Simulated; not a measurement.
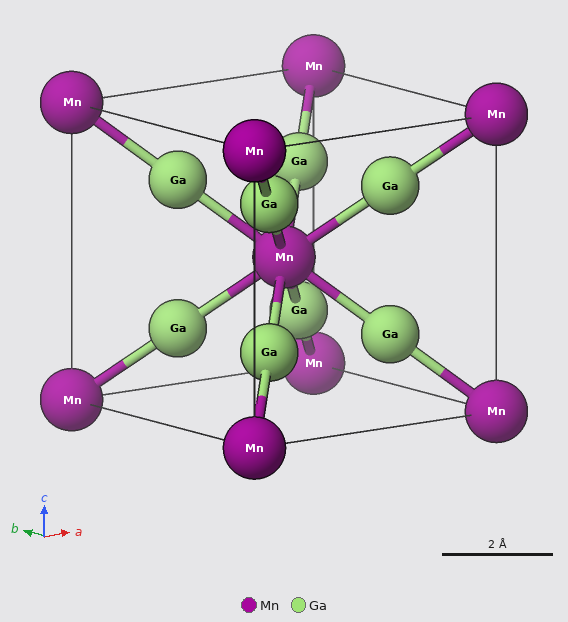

The structure as given in the input (ball-and-stick view of the cell of the calculation, seen at an oblique angle). Near neighbours in the crystal (not all of them lie inside the picture): Mn has 8 Ga at 2.40 Å; Ga has 2 Mn at 2.40 Å.

Geometry relaxation, with input and output: MnGa4 (part 1 of 2)

The run: geometry relaxation of MnGa4 (Im-3m, 10 atoms in the cell). Method and program: DFT PBE, scalar-relativistic, plane waves, PAW, spin-polarised.

The structure derives from a Materials Project entry. Figures and captions count atoms from 1; the log counts them from 0 in places.

Input:
```yaml
crystal:
  lattice:
    - [5.54372878, 0.0, 0.0]
    - [0.0, 5.54372878, 0.0]
    - [0.0, 0.0, 5.54372878]
  atoms:
    - { symbol: Mn, position: [0.0, 0.0, 0.0], spin: 1.32 }
    - { symbol: Ga, position: [0.2499999725, 0.2499999725, -0.2499999725] }
    - { symbol: Ga, position: [0.2499999725, -0.2499999725, 0.2499999725] }
    - { symbol: Ga, position: [-0.2499999725, 0.2499999725, 0.2499999725] }
    - { symbol: Ga, position: [0.2499999725, 0.2499999725, 0.2499999725] }
    - { symbol: Mn, position: [0.5, 0.5, 0.5], spin: -1.32 }
    - { symbol: Ga, position: [0.7500000275, 0.7500000275, 0.2499999725] }
    - { symbol: Ga, position: [0.7500000275, 0.2499999725, 0.7500000275] }
    - { symbol: Ga, position: [0.2499999725, 0.7500000275, 0.7500000275] }
    - { symbol: Ga, position: [0.7500000275, 0.7500000275, 0.7500000275] }
basis:
  ecutwfc: 420
  ecutrho_ratio: 4
kpoints:
  mp_grid: { grid: [8, 8, 8] }
hamiltonian:
  xc: pbe
  pseudopotentials: { kind: paw, frozen_core: stored }
scf:
  occupations: { method: gaussian, width: 0.05 }
output:
  forces: true
  stress: true
  eigenvalues: true
  populations: true
  efg:
    contact_densities: true
    quadrupole_moments_barn: { Mn: 0.33, Ga: 0.107 }
magnetization:
  spin_polarized: true
relax:
  f_tol: 0.01
  max_steps: 40
```

Run on 2 threads of Intel Xeon @ 2.50GHz (Skylake/Cascade Lake), 189 GiB of memory available, shared host.

Launch command:
```bash
dft run input.yaml --threads 2 --pin off --max-ram 5120MiB --backend cpu --events-out ev --progress --plain --runs-dir out
```

Output:
```
Warning: output.stress: scf.convergence.dr2_threshold = 1e-7 eV (the SCF's general default) is looser than the 1e-9 eV advised for a printed stress (1e-10 eV for each atom of the cell: 10). What an SCF threshold leaves in a stress goes as its square root, and in the free energy as the threshold itself, and one threshold admits the most on a small cell: of the crystals measured, under no hybrid functional and no lock of the moments, on runs that ended without the residual-converged pass, on stresses that held no estimate of that error, the worst erred by over 100 MPa in a component at 1e-7 eV an atom and by under 5 at 1e-10. Every solve of this run answers to scf.convergence.dr2_threshold, and the tensor of one is reported: a single SCF on the reported geometry and on this run's grids (its basis.xc_grid and basis.ecutrho_ratio typed), with scf.convergence.dr2_threshold at 1e-9 eV or tighter, prints it and tightens no other solve. Else set scf.convergence.dr2_threshold to 1e-9 eV or tighter. The threshold is an SCF's pass mark: one that does not reach it within its budget of iterations ends unconverged, or closes short of it on a stop that the run arms, and scf.convergence.dr2_threshold's page says what that costs each kind of run
Engine: dft, x86_64-unknown-linux-gnu
Pseudopotentials: kind: paw
Pseudopotential: Mn, paw, valence charge 15, recommended cutoff 420 eV (normal), Mn.paw
Pseudopotential: Ga, paw, valence charge 13, recommended cutoff 420 eV (normal), Ga.paw
Functional definition: PBE
  parameter kappa = 0.804
  parameter beta = 0.06672455060314922
  exchange = pbe_x(kappa = kappa, mu = beta*pi^2/3)
  correlation = pbe_c(beta = beta)
Crystal: 10 atoms, lattice volume = 170.375 Å³
Basis set: ecut = 420 eV, 3287 PW (Γ), exchange–correlation on 80×80×80 points (8 copies of the dense FFT grid, shifted against one another)
Bands: 82, of which v1, the nominal top of the filled ones, is band 67 counted from 1 (66 counted from 0)
Symmetry: 48 space group operations
Space group: Pm-3m (ITA 221), of the structure as read, at distance tolerance 5.5e-5 Å
Magnetic group: BNS 221.97 (UNI 1599), of the structure as read, at distance tolerance 5.5e-5 Å
k-points: 35 of 512
Non-local potential: Mn, projectors of the file, l = 0: 3, l = 1: 2, l = 2: 3, l = 3: 1
Non-local potential: Ga, projectors of the file, l = 0: 2, l = 1: 2, l = 2: 3, l = 3: 1
PAW form: soft (Blöchl's): semilocal exchange-correlation on the pseudo side does not see the compensation charge
PAW one-centre angular grid: Mn, 590 points (default); XC on 64 Gauss nodes
PAW one-centre angular grid: Ga, 590 points (default); XC on 64 Gauss nodes
Initial density: superposition of atomic densities (chi_scale 0.1, normalization cell)
Starting moments: Σ|m| = 2.64 μB on 2 of 10 sites
Starting magnetic order: antiferromagnet; a translation exchanges its spin sublattices: spin-degenerate at every k-point
Initial wavefunctions: pseudopotential atomic-orbital guess
Functional: x = pbe(κ = 0.804, μ = 0.2195149727645171), c = pbe(β = 0.06672455060314922)
WARN: the translation (0.5, 0.5, 0.5) carries every atom to within crystal.symmetry.tolerance of an atom of its element with the starting moment reversed, but both spin channels are solved: site 9 translated lies 9.53e-8 (fractional; 5.28e-7 Å) from site 4 (counted from 0 in this solve's list of atoms, which can differ from the deck's where the deck declares a space group, asks for a supercell or sets defects), and one channel is solved only where every such distance is under 5.68e-14 (fractional). A two-channel solve makes about twice the Hamiltonian applications of a one-channel solve. Where the deck types every atom, coordinates typed digit for digit as the partner's plus the translation, between 0 and 1 (0.2553 and 0.7553), lie under that distance; relaxed ones, or ones converted from Cartesian, may not. crystal.symmetry.spin_inversion_symmetry: false solves both channels without this notice (see the input reference for what else it changes)
SCF iter   1: F=—  HF=-38062.289195 eV  |F-HF|=—  |Δ(HF+E_count)|=         —  Δρ=2.44e-2 (↑2.44e-2 ↓2.44e-2)  dr2=5.55e0  dr2_m=4.91e-2  M=0.000 μB ∫|m|=2.849 μB  β_m=0.30  ethr=3.10e-3  ⟨swp⟩=5.9  Hψ=19167  notcnv=0  defer=29
Mixer restart at iter 1: flushing history
preconditioner: auto → Resta (q_TF=auto, 2.621 Å⁻¹)  ε∞=5.9  [insulator: Δε(μ)=0.097 eV  Ē_g=13.912 eV  σ=0.050 eV  W_gap=0.83  n_scr=56 (ndim 8)  ℏωp=30.9 eV  f_vac=0.000  D(μ)=0.47/eV (n_scr^D=0)  ε∞_Penn≈5.9]
spin=Collinear: Resta preconditioning applied to the charge; magnetization (m = ρ↑ − ρ↓) channel mixes plain (no charge-response kernel on spin).
SCF iter   2: F=—  HF=-38062.005140 eV  |F-HF|=—  |Δ(HF+E_count)|=   2.84e-1  Δρ=1.81e-2 (↑1.81e-2 ↓1.81e-2)  dr2=4.70e0  dr2_m=2.86e-2  M=-0.000 μB ∫|m|=2.892 μB  β_m=0.64  ethr=3.10e-3  ⟨swp⟩=2.0  Hψ=7122  notcnv=0  defer=562
SCF iter   3: F=—  HF=-38063.579975 eV  |F-HF|=—  |Δ(HF+E_count)|=    1.57e0  Δρ=1.03e-2 (↑1.03e-2 ↓1.03e-2)  dr2=1.77e0  dr2_m=7.55e-3  M=0.000 μB ∫|m|=2.882 μB  β_m=0.82  ethr=3.10e-3  ⟨swp⟩=3.0  Hψ=7845  notcnv=0  defer=562
SCF iter   4: F=—  HF=-38063.561254 eV  |F-HF|=—  |Δ(HF+E_count)|=   1.87e-2  Δρ=3.32e-3 (↑3.32e-3 ↓3.31e-3)  dr2=4.76e-2  dr2_m=2.68e-4  M=-0.000 μB ∫|m|=2.846 μB  β_m=0.70  ethr=1.32e-3  ⟨swp⟩=3.8  Hψ=11411  notcnv=0  defer=534
SCF iter   5: F=—  HF=-38063.470760 eV  |F-HF|=—  |Δ(HF+E_count)|=         —  Δρ=5.11e-3 (↑5.09e-3 ↓5.11e-3)  dr2=1.70e-1  dr2_m=3.91e-3  M=0.000 μB ∫|m|=2.792 μB  β_m=0.70  ethr=3.55e-5  ⟨swp⟩=2.9  Hψ=11781  notcnv=0  defer=534
Mixer restart at iter 5: flushing history
SCF iter   6: F=—  HF=-38063.605081 eV  |F-HF|=—  |Δ(HF+E_count)|=   1.34e-1  Δρ=3.91e-3 (↑3.89e-3 ↓3.91e-3)  dr2=4.98e-2  dr2_m=3.99e-3  M=-0.000 μB ∫|m|=2.872 μB  β_m=0.57  ethr=3.55e-5  ⟨swp⟩=3.1  Hψ=11882  notcnv=0  defer=534
SCF iter   7: F=—  HF=-38063.569210 eV  |F-HF|=—  |Δ(HF+E_count)|=   3.59e-2  Δρ=1.70e-3 (↑1.70e-3 ↓1.70e-3)  dr2=2.92e-2  dr2_m=1.91e-5  M=0.000 μB ∫|m|=2.831 μB  β_m=0.73  ethr=3.55e-5  ⟨swp⟩=2.9  Hψ=12000  notcnv=0  defer=546
SCF iter   8: F=—  HF=-38063.579792 eV  |F-HF|=—  |Δ(HF+E_count)|=   1.06e-2  Δρ=1.64e-3 (↑1.64e-3 ↓1.64e-3)  dr2=1.54e-2  dr2_m=1.11e-4  M=-0.000 μB ∫|m|=2.861 μB  β_m=0.59  ethr=2.18e-5  ⟨swp⟩=2.7  Hψ=10883  notcnv=0  defer=546
SCF iter   9: F=—  HF=-38063.578380 eV  |F-HF|=—  |Δ(HF+E_count)|=   1.41e-3  Δρ=1.22e-3 (↑1.22e-3 ↓1.22e-3)  dr2=9.95e-3  dr2_m=3.63e-5  M=-0.000 μB ∫|m|=2.859 μB  β_m=0.78  ethr=1.15e-5  ⟨swp⟩=2.7  Hψ=9590  notcnv=0  defer=546
SCF iter  10: F=—  HF=-38063.578081 eV  |F-HF|=—  |Δ(HF+E_count)|=   2.99e-4  Δρ=3.34e-4 (↑3.33e-4 ↓3.34e-4)  dr2=7.11e-4  dr2_m=4.39e-6  M=-0.000 μB ∫|m|=2.852 μB  β_m=0.89  ethr=7.42e-6  ⟨swp⟩=2.0  Hψ=6882  notcnv=0  defer=546
SCF iter  11: F=—  HF=-38063.578036 eV  |F-HF|=—  |Δ(HF+E_count)|=   4.49e-5  Δρ=5.11e-5 (↑5.11e-5 ↓4.95e-5)  dr2=1.71e-5  dr2_m=3.92e-8  M=0.000 μB ∫|m|=2.849 μB  β_m=0.90  ethr=5.31e-7  ⟨swp⟩=2.0  Hψ=6456  notcnv=0  defer=546
SCF iter  12: F=—  HF=-38063.578035 eV  |F-HF|=—  |Δ(HF+E_count)|=   2.50e-7  Δρ=1.68e-5 (↑1.45e-5 ↓1.68e-5)  dr2=1.90e-6  dr2_m=4.11e-9  M=-0.000 μB ∫|m|=2.849 μB  β_m=0.72  ethr=1.28e-8  ⟨swp⟩=2.0  Hψ=7491  notcnv=0  defer=546
SCF iter  13: F=—  HF=-38063.578035 eV  |F-HF|=—  |Δ(HF+E_count)|=   1.01e-8  Δρ=7.03e-6 (↑7.03e-6 ↓6.45e-6)  dr2=3.85e-7  dr2_m=1.21e-9  M=0.000 μB ∫|m|=2.849 μB  β_m=0.64  ethr=1.42e-9  ⟨swp⟩=2.1  Hψ=7948  notcnv=0  defer=546
SCF iter  14: F=-38063.578035 eV  HF=-38063.578036 eV  |F-HF|=2.97e-7  |Δ(HF+E_count)|=   1.32e-7  Δρ=6.28e-6 (↑6.26e-6 ↓6.28e-6)  dr2=3.29e-7  dr2_m=3.37e-10  M=-0.000 μB ∫|m|=2.849 μB  ethr=2.87e-10  ⟨swp⟩=8.8  Hψ=23525  notcnv=0
SCF 1 converged in 14 iterations: F = -38063.578035 eV  dr2 = 3.29e-7
  greatest PAW one-centre occupation: 1.000 electrons in one spin orbital (limit 2), on the Mn atom at site 5 (counted from 0), in its partial waves of l = 0
relax step   1: F+E_penalty+E_count = -38063.57803527 eV  Δ(F+E_penalty+E_count) = +0.000e0 eV  max|allowed force component| = 4.157e-6 eV/Å  Δτ_max = 0.0000 Å  (14 SCF iters, dr2 threshold 2.50e-6 eV, accepted)
Initial density: handed on by an earlier stage of this run
Starting moments: Σ|m| = 2.64 μB on 2 of 10 sites; this step starts from the density that it was given
Initial wavefunctions: those handed on with the density
the translation (0.5, 0.5, 0.5) carries every atom to within crystal.symmetry.tolerance of an atom of its element with the starting moment reversed, but both spin channels are solved: site 9 translated lies 9.53e-8 (fractional; 5.28e-7 Å) from site 4 (counted from 0 in this solve's list of atoms, which can differ from the deck's where the deck declares a space group, asks for a supercell or sets defects), and one channel is solved only where every such distance is under 5.68e-14 (fractional). A two-channel solve makes about twice the Hamiltonian applications of a one-channel solve. Where the deck types every atom, coordinates typed digit for digit as the partner's plus the translation, between 0 and 1 (0.2553 and 0.7553), lie under that distance; relaxed ones, or ones converted from Cartesian, may not. crystal.symmetry.spin_inversion_symmetry: false solves both channels without this notice (see the input reference for what else it changes)
iter 1 solved again at ethr=3.23e-12 eV; its pass at ethr=3.10e-3 eV (dr2=4.33e-9 eV) is discarded
SCF iter   1: F=—  HF=-38063.578036 eV  |F-HF|=—  |Δ(HF+E_count)|=         —  Δρ=9.70e-7 (↑9.23e-7 ↓9.70e-7)  dr2=4.32e-9  dr2_m=5.07e-11  M=0.000 μB ∫|m|=2.849 μB  β_m=0.65  ethr=3.23e-12  ⟨swp⟩=2.0  Hψ=15240  notcnv=0
preconditioner: auto → Resta (q_TF=auto, 2.621 Å⁻¹)  ε∞=5.6  [insulator: Δε(μ)=0.141 eV  Ē_g=14.359 eV  σ=0.050 eV  W_gap=0.95  n_scr=56 (ndim 8)  ℏωp=30.9 eV  f_vac=0.000  D(μ)=0.19/eV (n_scr^D=0)  ε∞_Penn≈5.6]
spin=Collinear: Resta preconditioning applied to the charge; magnetization (m = ρ↑ − ρ↓) channel mixes plain (no charge-response kernel on spin).
SCF iter   2: F=—  HF=-38063.578036 eV  |F-HF|=—  |Δ(HF+E_count)|=   6.93e-9  Δρ=4.06e-7 (↑3.89e-7 ↓4.06e-7)  dr2=1.21e-9  dr2_m=9.31e-11  M=0.000 μB ∫|m|=2.849 μB  β_m=0.62  ethr=3.22e-12  ⟨swp⟩=2.0  Hψ=10285  notcnv=0
SCF iter   3: F=—  HF=-38063.578036 eV  |F-HF|=—  |Δ(HF+E_count)|=   1.19e-8  Δρ=3.41e-6 (↑3.41e-6 ↓3.41e-6)  dr2=1.04e-7  dr2_m=2.50e-10  M=-0.000 μB ∫|m|=2.849 μB  β_m=0.81  ethr=1.00e-12  ⟨swp⟩=2.0  Hψ=6927  notcnv=0
SCF iter   4: F=-38063.578036 eV  HF=-38063.578036 eV  |F-HF|=3.25e-9  |Δ(HF+E_count)|=   7.23e-9  Δρ=8.57e-7 (↑8.39e-7 ↓8.57e-7)  dr2=3.73e-9  dr2_m=5.70e-11  M=0.000 μB ∫|m|=2.849 μB  ethr=1.00e-12  ⟨swp⟩=1.0  Hψ=16467  notcnv=0
SCF 2 converged in 4 iterations: F = -38063.578036 eV  dr2 = 3.73e-9
  greatest PAW one-centre occupation: 1.000 electrons in one spin orbital (limit 2), on the Mn atom at site 0 (counted from 0), in its partial waves of l = 0
relax step   2: F+E_penalty+E_count = -38063.57803555 eV  Δ(F+E_penalty+E_count) = -2.729e-7 eV  max|allowed force component| = 2.812e-6 eV/Å  Δτ_max = 0.0000 Å  (4 SCF iters, accepted)
```

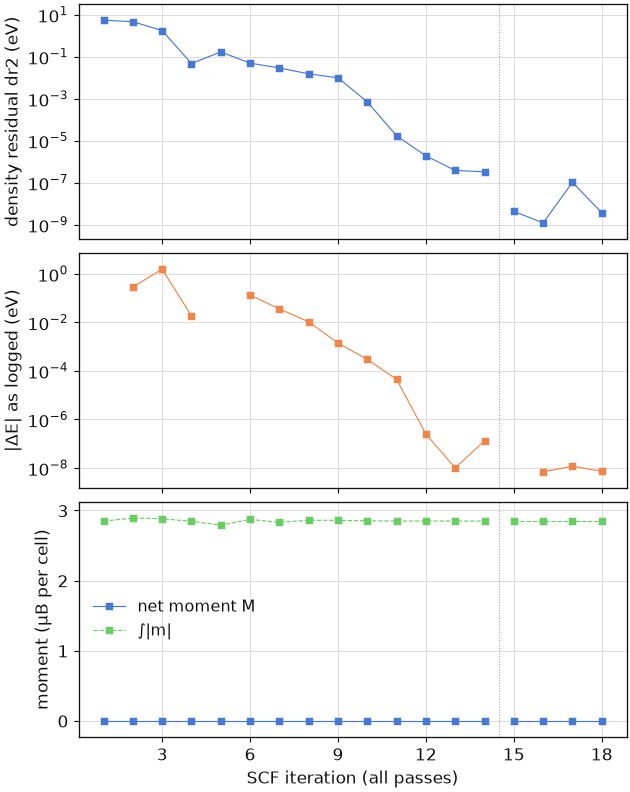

Convergence of the self-consistent field: density residual dr2, size of the energy change and magnetic moment against the SCF iteration. The dotted lines part the SCF passes of the relaxation: geometry steps, rejected trials and re-solves on a re-selected basis. The passes take 14 and 4 iterations. The net moment stays at 0.0 μB per cell.

```
SCF converged after 4 iterations
Magnetization: 0.0000 μB (67.0000 up, 67.0000 down)
Absolute magnetization: 2.8643 μB (∫|ρ↑−ρ↓|, with the PAW one-centre terms)
Spin contamination: 0.9400 ħ² per cell (⟨S²⟩ above its minimum at these occupations)
Per-site moments (μB) at R_I (Å): [(1.1116477209341582, 0.9902081943310874), (2.8738653019392216e-8, 0.990208194331088), (2.873865338930798e-8, 0.990208194331088), (2.873865287881179e-8, 0.990208194331088), (2.873865303089485e-8, 0.9902081943310878), (-1.1116485129071696, 0.9902084121769141), (2.8738653237737103e-8, 0.9902081943310875), (2.873865292298593e-8, 0.9902081943310875), (2.8738653407529328e-8, 0.9902081943310875), (2.8738653196836877e-8, 0.9902081943310874)]
Free energy (F): -38063.578036 eV
Harris-Foulkes:  -38063.578036 eV  (|F-HF|=3.25e-9)
Internal energy: -38063.577795 eV  (E = F + TS)
E sigma→0 (E₀):  -38063.577915 eV
Entropy (-TS):   -0.000241 eV (-0.024 meV/atom)
Fermi energy:    11.203019 eV
--- Per-component energies (eV) ---
  E_band       = -742.586964
  E_kinetic    = 1548.858891
  E_local      = -19422.582663  (includes V_loc(G=0)·N_el)
  E_nonlocal   = 3859.533672
  E_hartree    = 8945.121485
  E_xc         = -789.026243
  E_vxc        = -766.182907  (∫ρ·V_xc dr)
  E_paw        = -18489.918513  (= ΣΔE_a)
  E_vpaw       = -3852.461938  (= ΣTr[D̂ρ^β])
  E_aug_tail   = -0.000518  (compensation charges beyond the density's cutoff)
  E_ewald      = -13715.563906
  E_smearing   = -0.000241  (= −TS)
  E_closure    = 0.000000  (closes the sum)
  Σ components = -38063.578036   (vs F -38063.578036, Δ=0.00e0)
--- Forces (eV/Å), atoms counted from 1 ---
  atom   1  Mn     0.00000000     0.00000000     0.00000000
  atom   2  Ga     0.00000281     0.00000281    -0.00000281
  atom   3  Ga     0.00000281    -0.00000281     0.00000281
  atom   4  Ga    -0.00000281     0.00000281     0.00000281
  atom   5  Ga     0.00000281     0.00000281     0.00000281
  atom   6  Mn     0.00000000    -0.00000000    -0.00000000
  atom   7  Ga    -0.00000281    -0.00000281     0.00000281
  atom   8  Ga    -0.00000281     0.00000281    -0.00000281
  atom   9  Ga     0.00000281    -0.00000281    -0.00000281
  atom  10  Ga    -0.00000281    -0.00000281    -0.00000281
  max |Σ_I F_I| component: 2.12e-21 eV/Å
--- Stress (GPa, compression-positive) ---
        3.185615      -0.000000       0.000000
       -0.000000       3.185615       0.000000
        0.000000       0.000000       3.185615
  P = ⅓ Tr σ = 3.1856 GPa (31.856 kbar)
```

Cost: the PBE relaxation behind this (10 atoms in its input) needed 3.2 min on 2 threads of Intel Xeon at 2.5 GHz (Skylake/Cascade Lake). The machine was shared, so the time is rough. The program was a development build.
